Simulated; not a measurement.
Start from this file.

```
CELL_PARAMETERS angstrom
3.97496 0.00000 0.00000
-1.98748 3.44242 0.00000
0.00000 0.00000 25.54802
ATOMIC_POSITIONS crystal
Ge 0.00000 0.00000 0.29271
Ge 0.66667 0.33333 0.32267
Ge 0.66667 0.33333 0.42017
Ge 0.33333 0.66667 0.45181
Ge 0.33333 0.66667 0.54819
Ge 0.00000 0.00000 0.57983
Ge 0.00000 0.00000 0.67733
Ge 0.66667 0.33333 0.70729
```

### Before looking at a picture, describe the arrangement of atoms.

The element is germanium. The cell holds eight atoms. Counting contacts within bonding distance, the coordination numbers are Ge 3 to 4 (mean 3.8). The contacts within bonding distance build Ge layers parallel to (001).

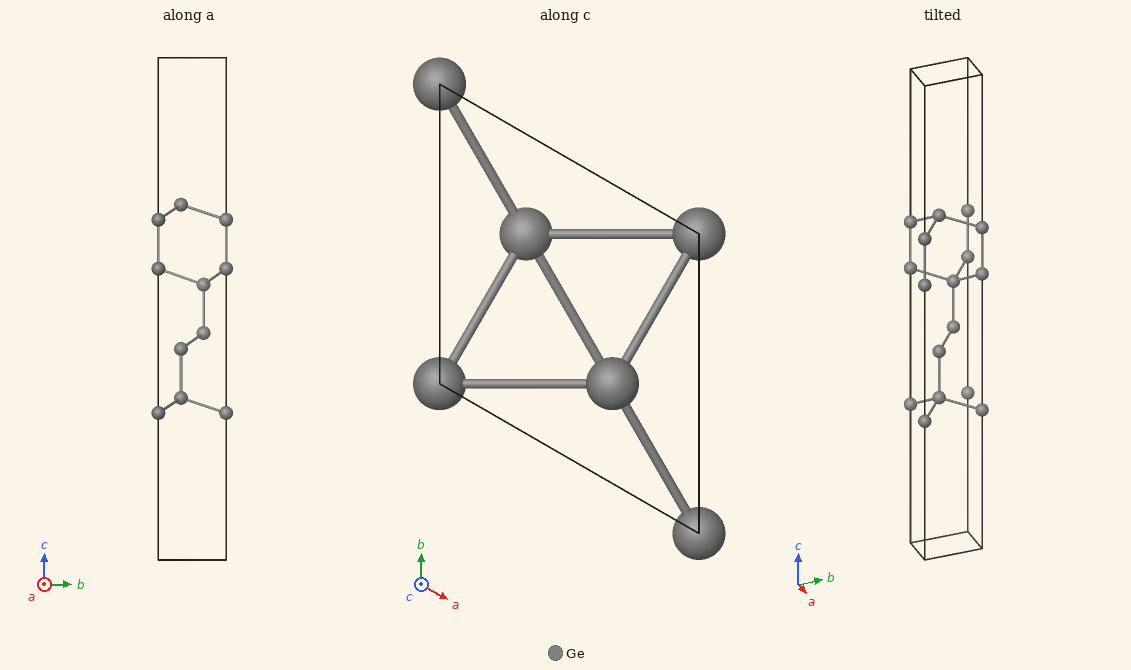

The figure gives a ball-and-stick picture of the atoms, viewed along the a axis, along the c axis and slightly off an axis. The frame is the simulation cell; atoms at its boundary are shown with their periodic copies. Colours: germanium grey.

The initial geometry was a structure based on an entry of the Materials Project, from which, or from its relaxed cell, a slab was cut. The atoms were relaxed in a fixed cell with DFT LDA, scalar-relativistic, plane waves, PAW.

The LDA relaxation behind this (8 atoms in its input) took 30 s of wall time on 4 threads of Arm Neoverse V2, with a peak memory of 0.85 GiB. Command: `dft run input.yaml --threads 4 --pin off --max-ram 8192MiB --backend cpu --events-out ev --progress --plain --runs-dir out`. The host was shared, so the time is rough. The program was a development build.
